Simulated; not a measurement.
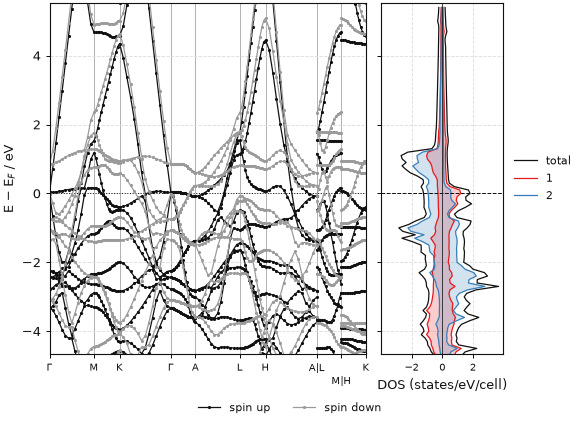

Band structure and density of states. Energies are counted from the Fermi level. The partial curves are projected on Löwdin-orthogonalised atomic shells. Spin-down states are drawn negative.

Calculation on CoIr, space group P-6m2 (No. 187), 2 atoms in the cell.

Level of theory: DFT PBE, scalar-relativistic, plane waves, PAW, spin-polarised, 24×24×14 k mesh, 420 eV cutoff, Gaussian smearing of 0.1 eV.

Question: Assign each number in the legend. The candidates: Co, Ir.

Answer: 1 is Ir; 2 is Co.

Question: Does this material conduct, going by its bands?

Answer: A metal: bands cross the Fermi level along this path.

Spin-orbit coupling is left out, which matters for Ir.

Time and hardware: the run behind this (2 SCF iterations) needed 1.9 min of wall time on one thread of Intel Xeon Platinum 8375C (Ice Lake). Shared host; development build.
